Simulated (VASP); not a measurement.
# Bands of Sc₂FeS₄ along high-symmetry lines by spin

Sc₂FeS₄ (space group Fd3̄m, No. 227), with a = 10.254 Å. An LDA+U calculation by VASP (4 × 4 × 4 k-points). The cell of 14 atoms carries a moment of 8.03 μB. Zero is the Fermi level, the same for both spins.

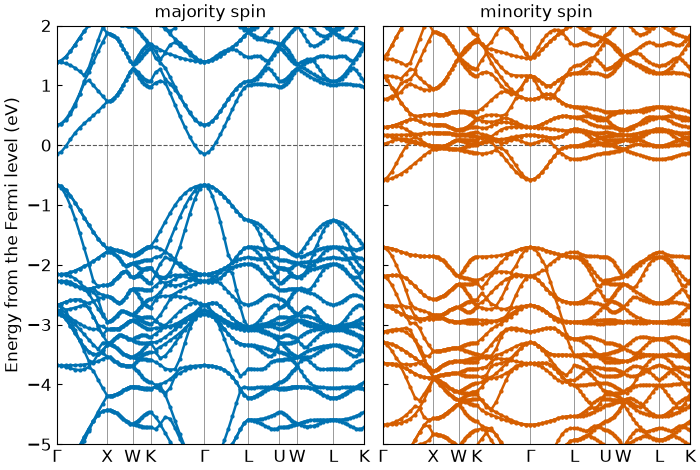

One majority band crosses the Fermi level. Three minority bands cross the Fermi level. The bands are those of this one magnetic state; whether another order of the moments lies lower isn't tested here.

Measured cost: 8.3 min on 8 MPI ranks of Intel Xeon Platinum 8488C (Sapphire Rapids), shared host (VASP, SCF and bands, LDA+U, spin-polarised, Sc2FeS4, 14 atoms, k-mesh 4×4×4, cutoff 400 eV).
